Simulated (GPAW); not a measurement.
# Cost against accuracy in the optics of Ni2TeSe (model structure)

Aim: to see which settings the spectrum of Ni2TeSe (model structure) depends on, and what each costs. The structure is a model built here, which may or may not match a known phase. It was built so: 1 of the 2 Te atoms of the cell replaced by Se in the P6_3/mmc structure of NiTe. The cell given below was relaxed beforehand with the unnamed code.

Program: GPAW 26.7.0. Level of theory: DFT, revPBE, plane-wave PAW (GPAW data sets), scalar-relativistic, RPA, optical limit. Results are calculated unless marked as measured.

## Step 1: Set-up

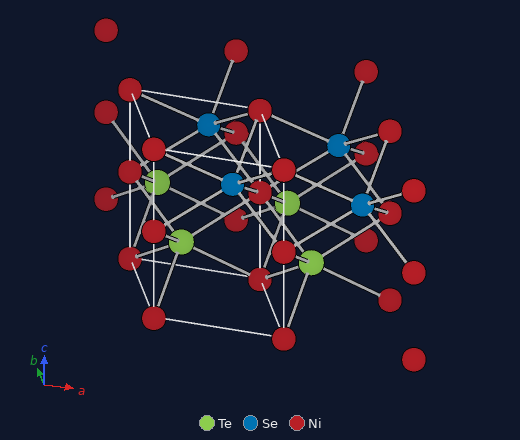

The cell as given, from a free direction (tellurium green, selenium blue, nickel red). 2×2×1 cells are drawn. Bonds to atoms that aren't drawn are left out. Some periodic images of atoms are drawn too.

Coordinates:

```cif
data_structure
_symmetry_space_group_name_H-M 'P 1'
_symmetry_Int_Tables_number 1
_cell_length_a 3.9027
_cell_length_b 3.9027
_cell_length_c 5.2922
_cell_angle_alpha 90.000
_cell_angle_beta 90.000
_cell_angle_gamma 120.000
_cell_volume 69.81
loop_
_atom_site_label
_atom_site_type_symbol
_atom_site_fract_x
_atom_site_fract_y
_atom_site_fract_z
_atom_site_occupancy
Te1 Te 0.33333 0.66667 0.25000 1
Se2 Se 0.66667 0.33333 0.75000 1
Ni3 Ni 0.00000 0.00000 0.50719 1
Ni4 Ni 0.00000 0.00000 0.99281 1
```

## Step 2: Bands for the response

At the fixed density, many empty bands are solved on the mesh of the response, since the spectrum sums over them.

This step: DFT, revPBE, plane-wave PAW (GPAW data sets), scalar-relativistic, bands at fixed density (GPAW 26.7.0).

nscf.py reads:

```python
from ase.dft.bandgap import bandgap
from gpaw import GPAW, FermiDirac

calc = GPAW('gs.gpw').fixed_density(kpts={'size': (12, 12, 6), 'gamma': True}, nbands=44, convergence={'bands': 38},
                                    occupations=FermiDirac(0.05), txt='nscf.txt')
print('gap (eV)', bandgap(calc, output=None)[0])
print('direct gap (eV)', bandgap(calc, direct=True, output=None)[0])
calc.write('full.gpw', mode='all')
```

On the command line:

```sh
$ OMP_NUM_THREADS=1 python nscf.py
```

Numbers of over 12 decimals in the logs are rounded to 6 here.

Log:

```text
Diagonalizing LCAO Hamiltonian
Converting LCAO to pw mode
convergence criteria:
- Maximum integral of absolute [eigenst]ate change: 4e-08 eV^2 / valence electron
maximum number of iterations: 150

SCF iterations
|iter     |      energy | eigst |  dens |  magmom |
|iter:   1||             | +2.63 |       |  +0.0002|
|iter:   2||             | +1.89 |       |  +0.0002|
|iter:   3||             | +1.07 |       |  +0.0002|
[...]
|iter:  18||             | -6.69 |       |  +0.0002|
|iter:  19||             | -7.12 |       |  +0.0002|
|iter:  20||             | -7.51c|       |  +0.0002|
SCF steps: 20
  __  _  _
 | _ |_)|_||  |
 |__||  | ||/\| - 26.7.0

Versions:
  Python: 3.12.14
  ASE:    3.29.0
  Numpy:  2.5.5
  Scipy:  1.18.1
  Libxc:  7.0.0

Input parameters:
  mode=PW(ecut=400.0),
  convergence={'bands': 38},
  gpts=array([20, 20, 25]),
  kpts=MonkhorstPack(size=(12, 12, 6), gamma=True),
  maxiter=150,
  nbands=44,
  occupations=Occupations(name='fermi-dirac', width=0.05, fixmagmom=False),
  parallel={},
  xc=XC(name='revPBE')

--- standard output ---
gap (eV) 0.0
direct gap (eV) 0.0
```

Run time: 11 min. Hardware: 1 thread of Arm Neoverse V2, shared host; peak memory 0.71 GiB.

## Step 3: Dielectric function, RPA

Transitions between filled and empty bands, summed over the zone, give the optical response, so mesh, band count and broadening shape it.

The induced potential is part of this response.

This step: DFT, revPBE, plane-wave PAW (GPAW data sets), scalar-relativistic, RPA, optical limit (GPAW 26.7.0).

df.py reads:

```python
from gpaw.response.df import DielectricFunction

df = DielectricFunction('full.gpw', frequencies={'type': 'nonlinear', 'domega0': 0.03, 'omega2': 8},
                        ecut=50,
                        eta=0.05,
                        nbands=38,
                        rate=0.1,
                        txt='df.txt')
for direction in ['x', 'z']:
    df.get_dielectric_function(xc='RPA', direction=direction, filename=f'df_{direction}.csv')
```

On the command line:

```sh
$ OMP_NUM_THREADS=1 python df.py
```

Log:

```text
Using integrator: PointIntegrator
NonLinearFrequencyDescriptor(from 0.000 to 81.948 eV, 522 points)
Nonperiodic BCs:  [False False False]
Using integrator: PointIntegrator
NonLinearFrequencyDescriptor(from 0.000 to 81.948 eV, 522 points)
Nonperiodic BCs:  [False False False]
Using integrator: PointIntegrator

Calculating chi0 body with:
    Ground state adapter containing:
    Number of spins: 2
    Number of kpoints: 864
    Number of irreducible kpoints: 242
    Number of completely occupied states: 18
    Number of partially occupied states: 24

[...]
Integral kind: spectral function wings

Calculating drude chi0 with:
    Number of frequency points:522
    Plasma frequency decay rate: 0.1 eV

    Ground state adapter containing:
    Number of spins: 2
    Number of kpoints: 864
    Number of irreducible kpoints: 242
    Number of completely occupied states: 18
    Number of partially occupied states: 24

Symmetries of q_c:
    Direct symmetries (Uq -> q): 2
    Indirect symmetries (TUq -> q): 2
In total 4 allowed symmetries.

242 groups of equivalent kpoints. 71.990741% reduction.

Integral kind: intraband
Plasma frequency:
[[4.67+0.j   0.  -0.04j 0.  +0.02j]
 [0.  -0.04j 4.67+0.j   0.02-0.j  ]
 [0.  +0.02j 0.02-0.j   5.53+0.j  ]]
```

Elapsed: 75 s, on 1 thread; peak memory 0.39 GiB.

The Im ε has structure finer than the step of the table below, so its rows give means over 1 eV, whole bins alone (the curve runs from 0.305 to 15.0 eV). Peaks (eV: height): E ∥ x 0.9: 49.9; E ∥ z 3.7: 14.4.

Sum at mesh points, not converged in k. The Im ε by photon energy; means over each step:

| photon energy (eV) | E ∥ x | E ∥ z |
| --- | --- | --- |
| 1 | 45.4 | 50.3 |
| 2 | 15.1 | 8.68 |
| 3 | 8.52 | 8.17 |
| 4 | 8.97 | 9.83 |
| 5 | 6.80 | 4.55 |
| 6 | 3.96 | 4.55 |
| 7 | 5.28 | 5.58 |
| 8 | 6.10 | 3.40 |
| 9 | 3.29 | 3.11 |
| 10 | 2.70 | 2.76 |
| 11 | 2.08 | 2.62 |
| 12 | 1.51 | 1.68 |
| 13 | 1.19 | 1.50 |
| 14 | 1.13 | 1.24 |

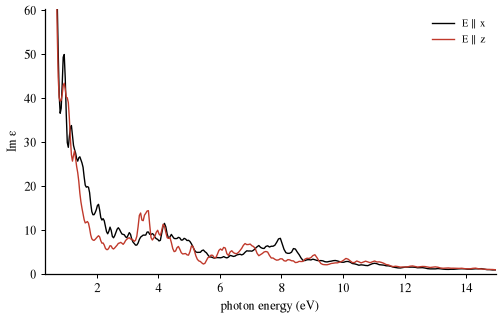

Im ε against photon energy.

## Step 4: Carrier damping, 0.01 eV

The carriers' scattering rate is a typed number in the Drude term.

df.py, as its differences from that of step 3:

```diff
@@ -6,5 +6,5 @@
                         nbands=38,
-                        rate=0.1,
+                        rate=0.01,
                         txt='df.txt')
-for direction in ['x', 'z']:
+for direction in ['x']:
     df.get_dielectric_function(xc='RPA', direction=direction, filename=f'df_{direction}.csv')
```

On the command line:

```sh
$ OMP_NUM_THREADS=1 python df.py
```

Log:

```text
Using integrator: PointIntegrator
NonLinearFrequencyDescriptor(from 0.000 to 81.948 eV, 522 points)
Nonperiodic BCs:  [False False False]
Using integrator: PointIntegrator
NonLinearFrequencyDescriptor(from 0.000 to 81.948 eV, 522 points)
Nonperiodic BCs:  [False False False]
Using integrator: PointIntegrator

Calculating chi0 body with:
    Ground state adapter containing:
    Number of spins: 2
    Number of kpoints: 864
    Number of irreducible kpoints: 242
    Number of completely occupied states: 18
    Number of partially occupied states: 24

[...]
Integral kind: spectral function wings

Calculating drude chi0 with:
    Number of frequency points:522
    Plasma frequency decay rate: 0.01 eV

    Ground state adapter containing:
    Number of spins: 2
    Number of kpoints: 864
    Number of irreducible kpoints: 242
    Number of completely occupied states: 18
    Number of partially occupied states: 24

Symmetries of q_c:
    Direct symmetries (Uq -> q): 2
    Indirect symmetries (TUq -> q): 2
In total 4 allowed symmetries.

242 groups of equivalent kpoints. 71.990741% reduction.

Integral kind: intraband
Plasma frequency:
[[4.67+0.j   0.  -0.04j 0.  +0.02j]
 [0.  -0.04j 4.67+0.j   0.02-0.j  ]
 [0.  +0.02j 0.02-0.j   5.53+0.j  ]]
```

Elapsed: 75 s, on 1 thread; peak memory 0.39 GiB.

The Im ε has structure finer than the step of the table below, so its rows give means over 1 eV, whole bins alone (the curve runs from 0.305 to 15.0 eV). Peaks (eV: height): base run 0.9: 49.9; carrier damping, 0.01 eV 0.9: 45.4.

The runs together. Table of Im ε by photon energy; means over each step:

| photon energy (eV) | base run | carrier damping, 0.01 eV |
| --- | --- | --- |
| 1 | 45.4 | 38.8 |
| 2 | 15.1 | 14.5 |
| 3 | 8.52 | 8.37 |
| 4 | 8.97 | 8.90 |
| 5 | 6.80 | 6.76 |
| 6 | 3.96 | 3.94 |
| 7 | 5.28 | 5.27 |
| 8 | 6.10 | 6.09 |
| 9 | 3.29 | 3.28 |
| 10 | 2.70 | 2.70 |
| 11 | 2.08 | 2.07 |
| 12 | 1.51 | 1.51 |
| 13 | 1.19 | 1.19 |
| 14 | 1.13 | 1.13 |

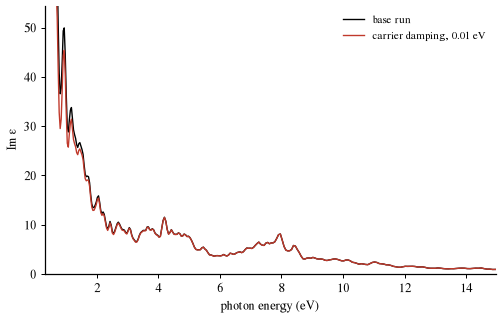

Im ε against photon energy.

## Step 5: A changed input

In this try the input is made faulty on purpose, to show what that does.

df.py, as its differences from that of step 4:

```diff
@@ -6,5 +6,5 @@
                         nbands=38,
-                        rate=0.01,
+                        rate=0.1,
                         txt='df.txt')
-for direction in ['x']:
+for direction in ['w']:
     df.get_dielectric_function(xc='RPA', direction=direction, filename=f'df_{direction}.csv')
```

On the command line:

```sh
$ OMP_NUM_THREADS=1 python df.py
```

Log:

```text
Using integrator: PointIntegrator
NonLinearFrequencyDescriptor(from 0.000 to 81.948 eV, 522 points)
Nonperiodic BCs:  [False False False]
Using integrator: PointIntegrator
NonLinearFrequencyDescriptor(from 0.000 to 81.948 eV, 522 points)
Nonperiodic BCs:  [False False False]
Using integrator: PointIntegrator

Calculating chi0 body with:
    Ground state adapter containing:
    Number of spins: 2
    Number of kpoints: 864
    Number of irreducible kpoints: 242
    Number of completely occupied states: 18
    Number of partially occupied states: 24

    Linear response parametrization:
    q_c: [0.0, 0.0, 0.0]
    Number of frequency points: 522
    Planewave cutoff: 50.0
    Number of bands: 38
    Number of planewaves: 55
    Broadening (eta): 0.05

Integrating chi0 body.

Symmetries of q_c:
    Direct symmetries (Uq -> q): 2
    Indirect symmetries (TUq -> q): 2
In total 4 allowed symmetries.

242 groups of equivalent kpoints. 71.990741% reduction.

Integral kind: spectral function

Calculating chi0 optical extensions with:
    Ground state adapter containing:
    Number of spins: 2
    Number of kpoints: 864
    Number of irreducible kpoints: 242
    Number of completely occupied states: 18
    Number of partially occupied states: 24

    Linear response parametrization:
    Number of frequency points: 522
    Planewave cutoff: 50.0
    Number of bands: 38
    Number of planewaves: 55
    Broadening (eta): 0.05
Integrating chi0 head and wings.

Symmetries of q_c:
    Direct symmetries (Uq -> q): 2
    Indirect symmetries (TUq -> q): 2
In total 4 allowed symmetries.

242 groups of equivalent kpoints. 71.990741% reduction.

Integral kind: spectral function wings

Calculating drude chi0 with:
    Number of frequency points:522
    Plasma frequency decay rate: 0.1 eV

    Ground state adapter containing:
    Number of spins: 2
    Number of kpoints: 864
    Number of irreducible kpoints: 242
    Number of completely occupied states: 18
    Number of partially occupied states: 24

Symmetries of q_c:
    Direct symmetries (Uq -> q): 2
    Indirect symmetries (TUq -> q): 2
In total 4 allowed symmetries.

242 groups of equivalent kpoints. 71.990741% reduction.

Integral kind: intraband
Plasma frequency:
[[4.67+0.j   0.  -0.04j 0.  +0.02j]
 [0.  -0.04j 4.67+0.j   0.02-0.j  ]
 [0.  +0.02j 0.02-0.j   5.53+0.j  ]]

--- standard output ---
[traceback left out]
KeyError: 'w'
```

The job ended after 75 s (1 thread; peak memory 0.39 GiB).

The run ended with an error.

The fault put into the input: a direction that is no axis.

The cure is to go back to the base run's input.

## Step 6: Local-field cutoff, 100 eV

Local fields come from the short-wavelength part of the response; the cutoff sets how many plane waves describe it.

df.py reads:

```python
from gpaw.response.df import DielectricFunction

df = DielectricFunction('full.gpw', frequencies={'type': 'nonlinear', 'domega0': 0.03, 'omega2': 8},
                        ecut=100,
                        eta=0.05,
                        nbands=38,
                        rate=0.1,
                        txt='df.txt')
for direction in ['z']:
    df.get_dielectric_function(xc='RPA', direction=direction, filename=f'df_{direction}.csv')
```

On the command line:

```sh
$ OMP_NUM_THREADS=1 python df.py
```

Log:

```text
Using integrator: PointIntegrator
NonLinearFrequencyDescriptor(from 0.000 to 81.948 eV, 522 points)
Nonperiodic BCs:  [False False False]
Using integrator: PointIntegrator
NonLinearFrequencyDescriptor(from 0.000 to 81.948 eV, 522 points)
Nonperiodic BCs:  [False False False]
Using integrator: PointIntegrator

Calculating chi0 body with:
    Ground state adapter containing:
    Number of spins: 2
    Number of kpoints: 864
    Number of irreducible kpoints: 242
    Number of completely occupied states: 18
    Number of partially occupied states: 24

[...]
Integral kind: spectral function wings

Calculating drude chi0 with:
    Number of frequency points:522
    Plasma frequency decay rate: 0.1 eV

    Ground state adapter containing:
    Number of spins: 2
    Number of kpoints: 864
    Number of irreducible kpoints: 242
    Number of completely occupied states: 18
    Number of partially occupied states: 24

Symmetries of q_c:
    Direct symmetries (Uq -> q): 2
    Indirect symmetries (TUq -> q): 2
In total 4 allowed symmetries.

242 groups of equivalent kpoints. 71.990741% reduction.

Integral kind: intraband
Plasma frequency:
[[4.67+0.j   0.  -0.04j 0.  +0.02j]
 [0.  -0.04j 4.67+0.j   0.02-0.j  ]
 [0.  +0.02j 0.02-0.j   5.53+0.j  ]]
```

The job ended after 94 s (1 thread; peak memory 1 GiB).

The Im ε has structure finer than the step of the table below, so its rows give means over 1 eV, whole bins alone (the curve runs from 0.305 to 15.0 eV). Peaks (eV: height): base run 3.7: 14.4; local-field cutoff, 100 eV 3.7: 14.4.

The runs together. The Im ε by photon energy; means over each step:

| photon energy (eV) | base run | local-field cutoff, 100 eV |
| --- | --- | --- |
| 1 | 50.3 | 50.2 |
| 2 | 8.68 | 8.74 |
| 3 | 8.17 | 8.13 |
| 4 | 9.83 | 9.80 |
| 5 | 4.55 | 4.56 |
| 6 | 4.55 | 4.53 |
| 7 | 5.58 | 5.54 |
| 8 | 3.40 | 3.39 |
| 9 | 3.11 | 3.09 |
| 10 | 2.76 | 2.74 |
| 11 | 2.62 | 2.63 |
| 12 | 1.68 | 1.71 |
| 13 | 1.50 | 1.52 |
| 14 | 1.24 | 1.26 |

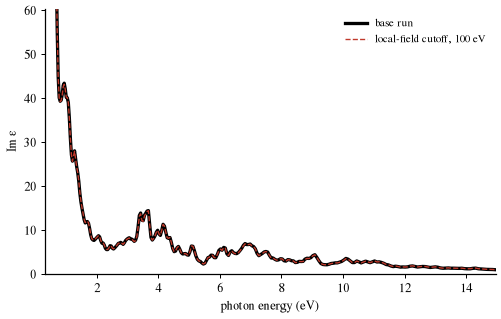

Im ε, plotted against photon energy.

## Step 7: Coarser mesh, 6×6×6

The spectrum is a sum over the zone, so the mesh is the first thing to converge.

This step: DFT, revPBE, plane-wave PAW (GPAW data sets), scalar-relativistic, bands at fixed density (GPAW 26.7.0).

nscf.py, as its differences from that of step 2:

```diff
@@ -3,3 +3,3 @@
 
-calc = GPAW('gs.gpw').fixed_density(kpts={'size': (12, 12, 6), 'gamma': True}, nbands=44, convergence={'bands': 38},
+calc = GPAW('gs.gpw').fixed_density(kpts={'size': (6, 6, 6), 'gamma': True}, nbands=44, convergence={'bands': 38},
                                     occupations=FermiDirac(0.05), txt='nscf.txt')
```

On the command line:

```sh
$ OMP_NUM_THREADS=1 python nscf.py
```

Log:

```text
Diagonalizing LCAO Hamiltonian
Converting LCAO to pw mode
convergence criteria:
- Maximum integral of absolute [eigenst]ate change: 4e-08 eV^2 / valence electron
maximum number of iterations: 150

SCF iterations
|iter     |      energy | eigst |  dens |  magmom |
|iter:   1||             | +2.63 |       |  +0.0002|
|iter:   2||             | +1.90 |       |  +0.0002|
|iter:   3||             | +1.08 |       |  +0.0002|
[...]
|iter:  19||             | -6.78 |       |  +0.0002|
|iter:  20||             | -7.18 |       |  +0.0002|
|iter:  21||             | -7.57c|       |  +0.0002|
SCF steps: 21
  __  _  _
 | _ |_)|_||  |
 |__||  | ||/\| - 26.7.0

Versions:
  Python: 3.12.14
  ASE:    3.29.0
  Numpy:  2.5.5
  Scipy:  1.18.1
  Libxc:  7.0.0

Input parameters:
  mode=PW(ecut=400.0),
  convergence={'bands': 38},
  gpts=array([20, 20, 25]),
  kpts=MonkhorstPack(size=(6, 6, 6), gamma=True),
  maxiter=150,
  nbands=44,
  occupations=Occupations(name='fermi-dirac', width=0.05, fixmagmom=False),
  parallel={},
  xc=XC(name='revPBE')

--- standard output ---
gap (eV) 0.0
direct gap (eV) 0.0
```

Run time: 3.1 min. Hardware: 1 thread; peak memory 0.32 GiB.

## Step 8: Dielectric function on the coarser mesh, 6×6×6

A change of the response mesh tests the sum over the zone.

This step: DFT, revPBE, plane-wave PAW (GPAW data sets), scalar-relativistic, RPA, optical limit (GPAW 26.7.0).

df.py reads:

```python
from gpaw.response.df import DielectricFunction

df = DielectricFunction('full.gpw', frequencies={'type': 'nonlinear', 'domega0': 0.03, 'omega2': 8},
                        ecut=50,
                        eta=0.05,
                        nbands=38,
                        rate=0.1,
                        txt='df.txt')
for direction in ['x']:
    df.get_dielectric_function(xc='RPA', direction=direction, filename=f'df_{direction}.csv')
```

On the command line:

```sh
$ OMP_NUM_THREADS=1 python df.py
```

Log:

```text
Using integrator: PointIntegrator
NonLinearFrequencyDescriptor(from 0.000 to 81.948 eV, 522 points)
Nonperiodic BCs:  [False False False]
Using integrator: PointIntegrator
NonLinearFrequencyDescriptor(from 0.000 to 81.948 eV, 522 points)
Nonperiodic BCs:  [False False False]
Using integrator: PointIntegrator

Calculating chi0 body with:
    Ground state adapter containing:
    Number of spins: 2
    Number of kpoints: 216
    Number of irreducible kpoints: 68
    Number of completely occupied states: 18
    Number of partially occupied states: 24

[...]
Integral kind: spectral function wings

Calculating drude chi0 with:
    Number of frequency points:522
    Plasma frequency decay rate: 0.1 eV

    Ground state adapter containing:
    Number of spins: 2
    Number of kpoints: 216
    Number of irreducible kpoints: 68
    Number of completely occupied states: 18
    Number of partially occupied states: 24

Symmetries of q_c:
    Direct symmetries (Uq -> q): 2
    Indirect symmetries (TUq -> q): 2
In total 4 allowed symmetries.

68 groups of equivalent kpoints. 68.518519% reduction.

Integral kind: intraband
Plasma frequency:
[[4.78+0.j   0.  -0.05j 0.  +0.04j]
 [0.  -0.05j 4.78+0.j   0.03-0.j  ]
 [0.  +0.04j 0.03-0.j   5.9 +0.j  ]]
```

Run time: 23 s. Hardware: 1 thread; peak memory 0.34 GiB.

The sum runs over mesh points 0.31 Å⁻¹ apart with no interpolation, so peaks are partly noise of the mesh, and the Drude plasma energy, a sum over the Fermi surface, isn't converged.

The Im ε has structure finer than the step of the table below, so its rows give means over 1 eV, whole bins alone (the curve runs from 0.305 to 15.0 eV). Peaks (eV: height): base run 0.9: 49.9.

The runs together. Table of Im ε by photon energy; means over each step:

| photon energy (eV) | base run | dielectric function on the coarser mesh, 6×6×6 |
| --- | --- | --- |
| 1 | 45.4 | 43.3 |
| 2 | 15.1 | 14.2 |
| 3 | 8.52 | 9.08 |
| 4 | 8.97 | 8.96 |
| 5 | 6.80 | 6.67 |
| 6 | 3.96 | 3.99 |
| 7 | 5.28 | 5.51 |
| 8 | 6.10 | 5.74 |
| 9 | 3.29 | 3.13 |
| 10 | 2.70 | 3.02 |
| 11 | 2.08 | 2.14 |
| 12 | 1.51 | 1.39 |
| 13 | 1.19 | 1.14 |
| 14 | 1.13 | 1.14 |

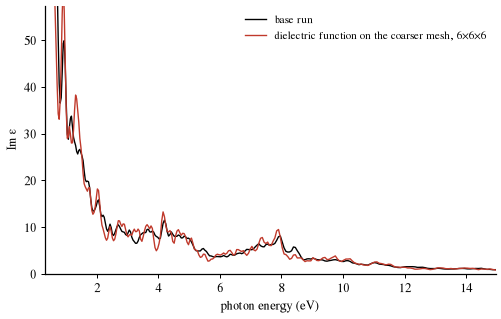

Im ε against photon energy.

## Step 9: Summary of results

**Reading.** The carriers' damping of 0.1 eV is typed, not computed; it shapes the response at the lowest energies. Spin-orbit coupling is left out although heavy atoms are present. The magnetic state comes from one start and need not be the lowest. In this version of GPAW the matrix elements of the optical limit are incomplete, which can lower ε − 1 by up to a tenth where first-row anions or d states rule, and shift it by more in d metals. GPAW's carrier term has the form −ωp²/(ω + i·rate)², which damps like twice the rate and fails at low energy, so the curves leave the lowest energies out. In the base run the sum runs over mesh points 0.20 Å⁻¹ apart with no interpolation, so peaks are partly noise of the mesh, and the Drude plasma energy, a sum over the Fermi surface, isn't converged.

[Machine, clock and banner lines and Python warnings are left out of the logs.]

[Logs are printed without paths, hosts, clocks, repeated set-up lines and the standing remarks that a program may print on its own settings, such as how far it seeks lower states.]

[Hosts, paths, dates, database ids (printed as entryN), source tags and the programs' standing remarks are cut or masked in the printed files.]
